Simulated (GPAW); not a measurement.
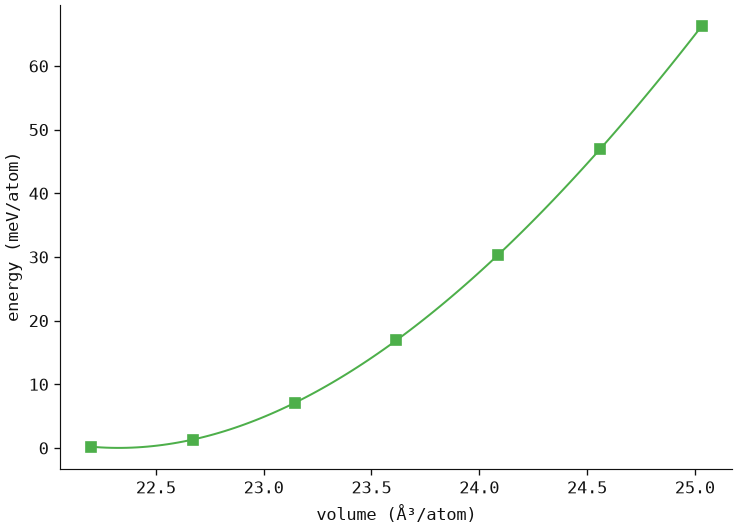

Figure. Energy against volume for InGaP₂, space group R3m (No. 160).

A third-order Birch–Murnaghan fit gives V0 = 22.33 Å³/atom, B0 = 81.5 GPa and B′ = 5.0. The energy rises from 0.18 meV/atom at volume 22.20 Å³/atom to 66.30 meV/atom at 25.03 Å³/atom.

Computed with GPAW 26.7.0: PAW DFT in plane waves, on a grid or in atomic orbitals, no spin polarisation; energies at scaled volumes of the given cell, shape and fractions fixed, counted from the fit's minimum, third-order Birch-Murnaghan fit. Level: LDA.

k mesh 5×5×5; occupations Fermi–Dirac; smearing width 0.05 eV; potentials GPAW PAW data sets (gpaw data 1.2.1); wave cutoff 600 eV; program settings basis pw.

Cell as given: a = 7.035 Å, b = 7.035 Å, c = 7.035 Å, α = 33.50°, β = 33.50°, γ = 33.50°; 4 atoms.

Keep in mind: shape and atomic fractions are frozen while scaling, which makes layered, chain and framework solids too stiff.

The LDA equation of state behind this (4 atoms in its input) took 5.5 min of wall time on one thread of AMD EPYC 7R43 (Zen 3). The host was shared, so the time is rough.
